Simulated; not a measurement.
**C₃H₈Si₂: single points with varied inputs**

How do the results and run time of C₃H₈Si₂ respond when the settings are drawn wide?

Program: an electronic-structure code, Gaussian basis. Level of theory: the settings change from run to run. These are calculated values, not measurements.

### Step 1. The molecule

The geometry comes from an earlier relaxation with PBE0-D4 in a triple-zeta def2 set; it is a stationary point, not always the lowest conformer.

SMILES `C=C1C[SiH]1[SiH3]`, 13 atoms, charge 0, spin multiplicity 1.

Atoms are counted from 1 here; the program's logs count them from 0.

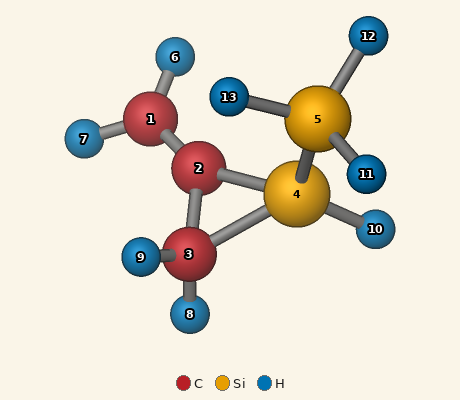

The geometry (carbon red, silicon amber, hydrogen blue); atoms are numbered from 1 in the order of the file.

### Step 2. B2PLYP/aug-cc-pVTZ

Options: relativity set to scalar.

in.yaml

```yaml
crystal:
  periodic: [false, false, false]
  atoms:
    - {symbol: C, position_ang: [-0.518750, 2.141510, 0.927143]}
    - {symbol: C, position_ang: [-0.592557, 1.034781, 0.211857]}
    - {symbol: C, position_ang: [-1.551111, -0.102710, 0.033706]}
    - {symbol: Si, position_ang: [0.033672, -0.201082, -0.978297]}
    - {symbol: Si, position_ang: [1.697882, -1.660698, -0.278906]}
    - {symbol: H, position_ang: [0.336147, 2.805969, 0.856430]}
    - {symbol: H, position_ang: [-1.312485, 2.432273, 1.612611]}
    - {symbol: H, position_ang: [-2.480153, 0.119321, -0.488756]}
    - {symbol: H, position_ang: [-1.692421, -0.774545, 0.878287]}
    - {symbol: H, position_ang: [-0.070770, 0.108647, -2.425513]}
    - {symbol: H, position_ang: [1.601345, -2.965955, -0.986532]}
    - {symbol: H, position_ang: [3.048710, -1.090293, -0.527349]}
    - {symbol: H, position_ang: [1.520891, -1.882217, 1.180320]}
basis:
  gaussian: {orbitals: aug-cc-pVTZ}
hamiltonian: {xc: {name: B2PLYP}, pseudopotentials: {relativity: scalar}}
output: {forces: true}
```

The run is started by

```bash
$ dft run in.yaml --threads 4 --pin off --events-out ev --progress --plain --max-ram 10444MiB
```

Output:

```text
Functional definition: B2PLYP
  name "B2PLYP"
  cite "Grimme, J. Chem. Phys. 124, 034108 (2006) doi:10.1063/1.2148954"
  cite "Becke, Phys. Rev. A 38, 3098 (1988) doi:10.1103/PhysRevA.38.3098"
  cite "Lee, Yang & Parr, Phys. Rev. B 37, 785 (1988) doi:10.1103/PhysRevB.37.785"
  parameter a = 0.53
  parameter c = 0.27
  exchange = (1 - a)*b88_x + a*exact_x
  correlation = (1 - c)*lyp_c + c*(mp2_os + mp2_ss)
2364 factors; integrals over basis functions are off by at most 1.5e-3 eV
mean field evaluation 1: about -19002.1979 eV, gradient 5.7e1 eV
mean field evaluation 2: about -19002.3092 eV, gradient 5.7e1 eV
mean field evaluation 4: about -19010.4084 eV, gradient 8.7e0 eV
mean field evaluation 8: about -19010.6023 eV, gradient 7.6e-1 eV
mean field evaluation 16: about -19010.6041 eV, gradient 2.8e-4 eV
mean field -19010.60407171 eV, -698.6268137852 hartree, gradient 3.8e-6 eV, S^2 0.000000; 0 other end points of the search recorded, 0 dependent functions left out
13 core orbitals not correlated: weight in the atoms' cores, before any rotation towards them, 1.000 or more for the frozen orbitals, at most 0.000 for the correlated occupied ones
reference -19010.60431593 eV, -698.6268227601 hartree; 14, 14 occupied and 395, 395 virtual orbitals, 2364 factors
second order -25.09320610 eV of doubles, -0.00000000 eV of singles
the calculation of the forces begins
Total energy: -19017.37948158 eV, -698.8758055052 hartree
Relativity: scalar
Atom 0 at    -0.518750     2.141510     0.927143 Å, force     0.006313     0.334539     0.220545 eV/Å
Atom 1 at    -0.592557     1.034781     0.211857 Å, force     0.052735    -0.007103    -0.055287 eV/Å
Atom 2 at    -1.551111    -0.102710     0.033706 Å, force    -0.383312    -0.148192     0.104088 eV/Å
Atom 3 at     0.033672    -0.201082    -0.978297 Å, force     0.146491    -0.041082    -0.311978 eV/Å
Atom 4 at     1.697882    -1.660698    -0.278906 Å, force     0.153698    -0.132957     0.049063 eV/Å
Atom 5 at     0.336147     2.805969     0.856430 Å, force    -0.094333    -0.066673     0.010296 eV/Å
Atom 6 at    -1.312485     2.432273     1.612611 Å, force     0.082764    -0.026797    -0.067381 eV/Å
Atom 7 at    -2.480153     0.119321    -0.488756 Å, force     0.089561    -0.017610     0.057941 eV/Å
Atom 8 at    -1.692421    -0.774545     0.878287 Å, force     0.014820     0.067444    -0.080552 eV/Å
Atom 9 at    -0.070770     0.108647    -2.425513 Å, force     0.004824    -0.024596     0.107770 eV/Å
Atom 10 at     1.601345    -2.965955    -0.986532 Å, force     0.011961     0.102203     0.059620 eV/Å
Atom 11 at     3.048710    -1.090293    -0.527349 Å, force    -0.104508    -0.052154     0.022877 eV/Å
Atom 12 at     1.520891    -1.882217     1.180320 Å, force     0.018986     0.012977    -0.117001 eV/Å
Dipole moment:    -0.007119    -0.042550    -0.012151 e Å
```

Run time: 30 s. Hardware: 4 threads, shared host; peak memory 2.5 GiB.

Largest force 0.424 eV/Å, dipole 0.22 D.

### Step 3. RPBE/def2-TZVP

Options: D3(BJ) dispersion.

Edit in.yaml of step 2 so:

```diff
@@ -17,4 +17,4 @@
 basis:
-  gaussian: {orbitals: aug-cc-pVTZ}
-hamiltonian: {xc: {name: B2PLYP}, pseudopotentials: {relativity: scalar}}
+  gaussian: {orbitals: def2-TZVP}
+hamiltonian: {xc: {name: RPBE}, dispersion: d3bj}
 output: {forces: true}
```

Same command.

Output:

```text
Functional definition: RPBE
  name "RPBE"
  cite "Hammer, Hansen & Nørskov, Phys. Rev. B 59, 7413 (1999) doi:10.1103/PhysRevB.59.7413"
  cite "Perdew, Burke & Ernzerhof, Phys. Rev. Lett. 77, 3865 (1996) doi:10.1103/PhysRevLett.77.3865"
  parameter kappa = 0.804
  parameter beta = 0.06672455060314922
  exchange = rpbe_x(kappa = kappa, mu = beta*pi^2/3)
  correlation = pbe_c(beta = beta)
1396 factors; their error is unknown
mean field evaluation 1: about -18979.7488 eV, gradient 7.6e1 eV
mean field evaluation 2: about -18839.2735 eV, gradient 1.9e2 eV
mean field evaluation 4: about -18994.1679 eV, gradient 1.9e1 eV
mean field evaluation 8: about -18995.1614 eV, gradient 5.3e-1 eV
mean field evaluation 16: about -18995.1266 eV, gradient 1.5e-3 eV
mean field -18995.12657040 eV, -698.0580261029 hartree, gradient 4.6e-5 eV, S^2 0.000000; 0 other end points of the search recorded, 0 dependent functions left out
the calculation of the forces begins
reference -18995.12662474 eV, -698.0580281000 hartree; 27, 27 occupied and 188, 188 virtual orbitals, 1396 factors
Total energy: -18996.90585316 eV, -698.1234135384 hartree
Atom 0 at    -0.518750     2.141510     0.927143 Å, force     0.050960     0.367452     0.224650 eV/Å
Atom 1 at    -0.592557     1.034781     0.211857 Å, force     0.037227    -0.277668    -0.218106 eV/Å
Atom 2 at    -1.551111    -0.102710     0.033706 Å, force    -0.184123    -0.077288     0.061765 eV/Å
Atom 3 at     0.033672    -0.201082    -0.978297 Å, force     0.346483    -0.228906    -0.076869 eV/Å
Atom 4 at     1.697882    -1.660698    -0.278906 Å, force    -0.182373     0.158530    -0.079670 eV/Å
Atom 5 at     0.336147     2.805969     0.856430 Å, force     0.204804     0.171863    -0.007072 eV/Å
Atom 6 at    -1.312485     2.432273     1.612611 Å, force    -0.194528     0.077945     0.172234 eV/Å
Atom 7 at    -2.480153     0.119321    -0.488756 Å, force    -0.184078     0.040318    -0.123689 eV/Å
Atom 8 at    -1.692421    -0.774545     0.878287 Å, force    -0.007812    -0.151723     0.162361 eV/Å
Atom 9 at    -0.070770     0.108647    -2.425513 Å, force    -0.019685     0.037530    -0.177569 eV/Å
Atom 10 at     1.601345    -2.965955    -0.986532 Å, force    -0.007539    -0.163149    -0.084006 eV/Å
Atom 11 at     3.048710    -1.090293    -0.527349 Å, force     0.167756     0.066434    -0.027660 eV/Å
Atom 12 at     1.520891    -1.882217     1.180320 Å, force    -0.027091    -0.021338     0.173631 eV/Å
Dipole moment:    -0.044176    -0.021305     0.011208 e Å
```

It took 1.4 s on 4 threads, shared host.

Largest force 0.434 eV/Å, dipole 0.24 D.

### Step 4. BLYP/STO-3G

This run has a point charge of 0.50 e beside it, D3(BJ) with three-body dispersion.

Edit in.yaml of step 3 so:

```diff
@@ -17,4 +17,4 @@
 basis:
-  gaussian: {orbitals: def2-TZVP}
-hamiltonian: {xc: {name: RPBE}, dispersion: d3bj}
+  gaussian: {orbitals: STO-3G, point_charges: [{charge: 0.50, position_ang: [7.583, 0.444, -0.349]}]}
+hamiltonian: {xc: {name: BLYP}, dispersion: d3bjatm}
 output: {forces: true}
```

The command is unchanged.

Output:

```text
Functional definition: BLYP
  name "BLYP"
  cite "Becke, Phys. Rev. A 38, 3098 (1988) doi:10.1103/PhysRevA.38.3098"
  cite "Lee, Yang & Parr, Phys. Rev. B 37, 785 (1988) doi:10.1103/PhysRevB.37.785"
  parameter beta = 0.0042
  parameter a = 0.04918
  parameter b = 0.132
  parameter c = 0.2533
  parameter d = 0.349
  exchange = b88_x(beta = beta)
  correlation = lyp_c(a = a, b = b, c = c, d = d)
505 factors; integrals over basis functions are off by at most 4.1e-5 eV
mean field evaluation 1: about -18767.0129 eV, gradient 2.6e1 eV
mean field evaluation 2: about -18764.5359 eV, gradient 3.6e1 eV
mean field evaluation 4: about -18769.3743 eV, gradient 2.9e0 eV
mean field evaluation 8: about -18769.2596 eV, gradient 4.4e-2 eV
mean field -18769.25961423 eV, -689.7575685618 hartree, gradient 5.7e-5 eV, S^2 0.000000; 0 other end points of the search recorded, 0 dependent functions left out
the calculation of the forces begins
reference -18769.25991717 eV, -689.7575796946 hartree; 27, 27 occupied and 14, 14 virtual orbitals, 505 factors
Total energy: -18769.92921410 eV, -689.7821759033 hartree
Atom 0 at    -0.518750     2.141510     0.927143 Å, force     0.027758     0.409294     0.271938 eV/Å
Atom 1 at    -0.592557     1.034781     0.211857 Å, force     0.676716    -0.057177    -0.553650 eV/Å
Atom 2 at    -1.551111    -0.102710     0.033706 Å, force    -0.022741    -0.903391    -0.659699 eV/Å
Atom 3 at     0.033672    -0.201082    -0.978297 Å, force     0.650638    -0.624229    -0.294928 eV/Å
Atom 4 at     1.697882    -1.660698    -0.278906 Å, force    -0.356309     0.169357    -0.059087 eV/Å
Atom 5 at     0.336147     2.805969     0.856430 Å, force     0.613127     0.629593     0.052811 eV/Å
Atom 6 at    -1.312485     2.432273     1.612611 Å, force    -0.481051     0.328607     0.518716 eV/Å
Atom 7 at    -2.480153     0.119321    -0.488756 Å, force    -0.650100     0.116997    -0.189876 eV/Å
Atom 8 at    -1.692421    -0.774545     0.878287 Å, force    -0.193552    -0.376753     0.535634 eV/Å
Atom 9 at    -0.070770     0.108647    -2.425513 Å, force     0.021195    -0.075758     0.573896 eV/Å
Atom 10 at     1.601345    -2.965955    -0.986532 Å, force     0.105749     0.631938     0.363741 eV/Å
Atom 11 at     3.048710    -1.090293    -0.527349 Å, force    -0.599224    -0.304543     0.150372 eV/Å
Atom 12 at     1.520891    -1.882217     1.180320 Å, force     0.208286     0.055389    -0.711937 eV/Å
Dipole moment:     0.070862    -0.163919    -0.130555 e Å
```

It took 0.4 s on 4 threads, shared host.

Largest force 1.119 eV/Å, dipole 1.06 D.

### Step 5. revPBE0/cc-pVTZ-DK

Options: finite nuclei, D3(BJ) with three-body dispersion.

Edit in.yaml of step 4 so:

```diff
@@ -17,4 +17,4 @@
 basis:
-  gaussian: {orbitals: STO-3G, point_charges: [{charge: 0.50, position_ang: [7.583, 0.444, -0.349]}]}
-hamiltonian: {xc: {name: BLYP}, dispersion: d3bjatm}
+  gaussian: {orbitals: cc-pVTZ-DK, nuclear_model: gaussian}
+hamiltonian: {xc: {name: revPBE0}, dispersion: d3bjatm}
 output: {forces: true}
```

Launched as before.

Output:

```text
Functional definition: revPBE0
  name "revPBE0"
  cite "Zhang & Yang, Phys. Rev. Lett. 80, 890 (1998) doi:10.1103/PhysRevLett.80.890"
  cite "Adamo & Barone, J. Chem. Phys. 110, 6158 (1999) doi:10.1063/1.478522"
  cite "Perdew, Burke & Ernzerhof, Phys. Rev. Lett. 77, 3865 (1996) doi:10.1103/PhysRevLett.77.3865"
  parameter a = 0.25
  parameter kappa = 1.245
  parameter beta = 0.06672455060314922
  exchange = (1 - a)*pbe_x(kappa = kappa, mu = beta*pi^2/3) + a*exact_x
  correlation = pbe_c(beta = beta)
1572 factors; their error is unknown
mean field evaluation 1: about -19017.4715 eV, gradient 5.9e1 eV
mean field evaluation 2: about -19003.2053 eV, gradient 8.9e1 eV
mean field evaluation 4: about -19026.1273 eV, gradient 8.5e0 eV
mean field evaluation 8: about -19026.2958 eV, gradient 3.6e-1 eV
mean field evaluation 16: about -19026.3484 eV, gradient 1.9e-4 eV
mean field -19026.34843455 eV, -699.2054084475 hartree, gradient 5.2e-5 eV, S^2 0.000000; 0 other end points of the search recorded, 0 dependent functions left out
the calculation of the forces begins
reference -19026.34848092 eV, -699.2054101517 hartree; 27, 27 occupied and 243, 243 virtual orbitals, 1572 factors
Total energy: -19026.99874713 eV, -699.2293069940 hartree
Relativity: scalar
Atom 0 at    -0.518750     2.141510     0.927143 Å, force     0.011080     0.096710     0.061718 eV/Å
Atom 1 at    -0.592557     1.034781     0.211857 Å, force    -0.008477     0.074683     0.051373 eV/Å
Atom 2 at    -1.551111    -0.102710     0.033706 Å, force    -0.195477    -0.064412     0.067499 eV/Å
Atom 3 at     0.033672    -0.201082    -0.978297 Å, force     0.128251    -0.075100    -0.138660 eV/Å
Atom 4 at     1.697882    -1.660698    -0.278906 Å, force     0.003355    -0.002889     0.005341 eV/Å
Atom 5 at     0.336147     2.805969     0.856430 Å, force    -0.008718    -0.010131    -0.000484 eV/Å
Atom 6 at    -1.312485     2.432273     1.612611 Å, force     0.006323    -0.006874    -0.009059 eV/Å
Atom 7 at    -2.480153     0.119321    -0.488756 Å, force     0.017876    -0.000391     0.012072 eV/Å
Atom 8 at    -1.692421    -0.774545     0.878287 Å, force     0.012066     0.012787    -0.017386 eV/Å
Atom 9 at    -0.070770     0.108647    -2.425513 Å, force    -0.004857     0.009526    -0.048074 eV/Å
Atom 10 at     1.601345    -2.965955    -0.986532 Å, force    -0.003922    -0.047873    -0.025444 eV/Å
Atom 11 at     3.048710    -1.090293    -0.527349 Å, force     0.049714     0.020264    -0.008268 eV/Å
Atom 12 at     1.520891    -1.882217     1.180320 Å, force    -0.007214    -0.006300     0.049372 eV/Å
Dipole moment:    -0.026416    -0.030532     0.003252 e Å
```

It took 3 s on 4 threads, shared host; peak memory 0.88 GiB.

Largest force 0.217 eV/Å, dipole 0.19 D.

### Step 6. B3LYP5/x2c-TZVPPall

Set apart from the defaults: charge -1, multiplicity 2, coordinates scaled by 1.12, density fitting with def2-universal-jkfit, the search for lower states set to full.

in.yaml

```yaml
crystal:
  periodic: [false, false, false]
  atoms:
    - {symbol: C, position_ang: [-0.581000, 2.398491, 1.038400]}
    - {symbol: C, position_ang: [-0.663664, 1.158954, 0.237280]}
    - {symbol: C, position_ang: [-1.737244, -0.115035, 0.037750]}
    - {symbol: Si, position_ang: [0.037713, -0.225212, -1.095692]}
    - {symbol: Si, position_ang: [1.901628, -1.859981, -0.312375]}
    - {symbol: H, position_ang: [0.376484, 3.142685, 0.959202]}
    - {symbol: H, position_ang: [-1.469983, 2.724145, 1.806124]}
    - {symbol: H, position_ang: [-2.777771, 0.133639, -0.547407]}
    - {symbol: H, position_ang: [-1.895511, -0.867491, 0.983681]}
    - {symbol: H, position_ang: [-0.079262, 0.121685, -2.716574]}
    - {symbol: H, position_ang: [1.793506, -3.321870, -1.104916]}
    - {symbol: H, position_ang: [3.414555, -1.221128, -0.590631]}
    - {symbol: H, position_ang: [1.703397, -2.108083, 1.321959]}
basis:
  gaussian: {orbitals: x2c-TZVPPall, fitting: {mean_field: def2-universal-jkfit}}
total_charge: -1
magnetization: {spin_polarized: true, initial_magnetization: 1}
hamiltonian: {xc: {name: B3LYP5}}
scf: {lower_state_search: full}
```

Same command.

Output:

```text
Functional definition: B3LYP5
  name "B3LYP5"
  cite "Stephens, Devlin, Chabalowski & Frisch, J. Phys. Chem. 98, 11623 (1994) doi:10.1021/j100096a001"
  cite "Becke, Phys. Rev. A 38, 3098 (1988) doi:10.1103/PhysRevA.38.3098"
  cite "Lee, Yang & Parr, Phys. Rev. B 37, 785 (1988) doi:10.1103/PhysRevB.37.785"
  cite "Vosko, Wilk & Nusair, Can. J. Phys. 58, 1200 (1980) doi:10.1139/p80-159"
  parameter a0 = 0.2
  parameter ax = 0.72
  parameter ac = 0.81
  exchange = (1 - a0 - ax)*slater_x + ax*b88_x + a0*exact_x
  correlation = (1 - ac)*vwn5_c + ac*lyp_c
625 factors; integrals over basis functions are off by at most 1.2e0 eV
mean field evaluation 1: about -19014.1454 eV, gradient 3.7e1 eV
mean field evaluation 2: about -19014.1441 eV, gradient 3.7e1 eV
mean field evaluation 4: about -19020.9660 eV, gradient 1.5e1 eV
mean field evaluation 8: about -19022.6843 eV, gradient 1.8e0 eV
mean field evaluation 16: about -19022.7125 eV, gradient 2.2e-2 eV
mean field evaluation 32: about -19022.7125 eV, gradient 6.7e-5 eV
mean field evaluation 64: about -19003.3600 eV, gradient 2.8e1 eV
mean field -19022.71251487 eV, -699.0717908637 hartree, gradient 8.5e-6 eV, S^2 0.758872; 6 other end points of the search recorded, 0 dependent functions left out
reference -19022.71287051 eV, -699.0718039332 hartree; 28, 27 occupied and 261, 262 virtual orbitals, 625 factors
Total energy: -19022.71287051 eV, -699.0718039332 hartree
Relativity: scalar
```

Wall time 13 s (4 threads, shared host); peak memory 0.91 GiB.

⟨S²⟩ 0.759.

### Step 7. wB97M-V/def2-SVPD

Set apart from the defaults: unrestricted orbitals, coordinates scaled by 0.92, high accuracy.

in.yaml

```yaml
crystal:
  periodic: [false, false, false]
  atoms:
    - {symbol: C, position_ang: [-0.477250, 1.970189, 0.852971]}
    - {symbol: C, position_ang: [-0.545153, 0.951998, 0.194909]}
    - {symbol: C, position_ang: [-1.427022, -0.094493, 0.031009]}
    - {symbol: Si, position_ang: [0.030979, -0.184996, -0.900033]}
    - {symbol: Si, position_ang: [1.562051, -1.527842, -0.256594]}
    - {symbol: H, position_ang: [0.309255, 2.581492, 0.787916]}
    - {symbol: H, position_ang: [-1.207486, 2.237691, 1.483602]}
    - {symbol: H, position_ang: [-2.281741, 0.109775, -0.449655]}
    - {symbol: H, position_ang: [-1.557027, -0.712582, 0.808024]}
    - {symbol: H, position_ang: [-0.065108, 0.099955, -2.231472]}
    - {symbol: H, position_ang: [1.473237, -2.728679, -0.907610]}
    - {symbol: H, position_ang: [2.804813, -1.003069, -0.485161]}
    - {symbol: H, position_ang: [1.399219, -1.731640, 1.085895]}
basis:
  gaussian: {orbitals: def2-SVPD}
magnetization: {spin_polarized: true, initial_magnetization: 0}
hamiltonian: {xc: {name: wB97M-V}}
accuracy: high
output: {forces: true}
```

Launched as before.

Output:

```text
Functional definition: wB97M-V
  name "wB97M-V"
  cite "Mardirossian & Head-Gordon, J. Chem. Phys. 144, 214110 (2016) doi:10.1063/1.4952647"
  cite "Becke, J. Chem. Phys. 107, 8554 (1997) doi:10.1063/1.475007"
  cite "Vydrov & Van Voorhis, J. Chem. Phys. 133, 244103 (2010) doi:10.1063/1.3521275"
  # Of w^i u^j: cxij and so on, Table III.
  parameter omega = 0.3/bohr
  parameter cx = 0.15
  parameter cx01 = 1.007
  parameter cx10 = 0.259
  parameter css00 = 0.443
  parameter css04 = -1.437
  parameter css10 = -4.535
  parameter css20 = -3.390
  parameter css43 = 4.278
  parameter cos00 = 1.000
  parameter cos10 = 1.358
  parameter cos20 = 2.924
  parameter cos21 = -8.812
  parameter cos60 = -1.390
  parameter cos61 = 9.142
  parameter b = 6.0
  parameter c = 0.01
  gx(w, u) = 1 - cx + cx01*u + cx10*w
  gss(w, u) = css00 + css04*u^4 + css10*w + css20*w^2 + css43*w^4*u^3
  gos(w, u) = cos00 + cos10*w + (cos20 + cos21*u)*w^2 + (cos60 + cos61*u)*w^6
  exchange = spin_sum(e_x_unif_sr(omega)*gx(b97_w, b97_u_x)) + cx*exact_x_sr(omega) + exact_x_lr(omega)
  correlation = spin_sum(e_c_pw_mod_same_spin*gss(b97_w, b97_u_same))
      + integral(e_c_pw_mod_opposite_spin*gos(b97_w_opposite, b97_u_opposite)) + vv10(b, c)
3363 factors; integrals over basis functions are off by at most 3.9e-9 eV
628 factors; integrals over basis functions are off by at most 1.8e-9 eV
mean field evaluation 1: about -18975.1002 eV, gradient 3.5e1 eV
mean field evaluation 2: about -18976.5674 eV, gradient 3.0e1 eV
mean field evaluation 4: about -18981.0898 eV, gradient 1.6e0 eV
mean field evaluation 8: about -18981.2204 eV, gradient 7.2e-2 eV
mean field evaluation 16: about -18981.2205 eV, gradient 4.9e-5 eV
mean field -18981.22045469 eV, -697.5469857764 hartree, gradient 5.1e-8 eV, S^2 0.000000; 0 other end points of the search recorded, 0 dependent functions left out
the calculation of the forces begins
reference -18981.22046209 eV, -697.5469860485 hartree; 27, 27 occupied and 145, 145 virtual orbitals, 3363 factors
Total energy: -18981.22046209 eV, -697.5469860485 hartree
Atom 0 at    -0.477250     1.970189     0.852971 Å, force     0.352723     4.810406     3.093837 eV/Å
Atom 1 at    -0.545153     0.951998     0.194909 Å, force     0.927440    -1.806908    -1.938388 eV/Å
Atom 2 at    -1.427022    -0.094493     0.031009 Å, force    -1.874054    -1.814378    -0.036134 eV/Å
Atom 3 at     0.030979    -0.184996    -0.900033 Å, force     2.597013    -1.968477    -3.068016 eV/Å
Atom 4 at     1.562051    -1.527842    -0.256594 Å, force     0.082857    -0.058794    -0.112887 eV/Å
Atom 5 at     0.309255     2.581492     0.787916 Å, force     3.360683     2.736070    -0.197314 eV/Å
Atom 6 at    -1.207486     2.237691     1.483602 Å, force    -3.074799     1.219686     2.722516 eV/Å
Atom 7 at    -2.281741     0.109775    -0.449655 Å, force    -3.642856     0.806448    -1.948837 eV/Å
Atom 8 at    -1.557027    -0.712582     0.808024 Å, force    -0.656032    -2.608124     3.261836 eV/Å
Atom 9 at    -0.065108     0.099955    -2.231472 Å, force    -0.236106     0.602635    -2.822005 eV/Å
Atom 10 at     1.473237    -2.728679    -0.907610 Å, force    -0.156831    -2.569234    -1.359628 eV/Å
Atom 11 at     2.804813    -1.003069    -0.485161 Å, force     2.662786     1.089735    -0.470793 eV/Å
Atom 12 at     1.399219    -1.731640     1.085895 Å, force    -0.342824    -0.439065     2.875813 eV/Å
Dipole moment:    -0.047862    -0.013808     0.009343 e Å
```

It took 34 s on 4 threads, shared host; peak memory 2.3 GiB.

Largest force 5.730 eV/Å, dipole 0.24 D, ⟨S²⟩ 0.000.

(Part 1 of 2 ends here.)
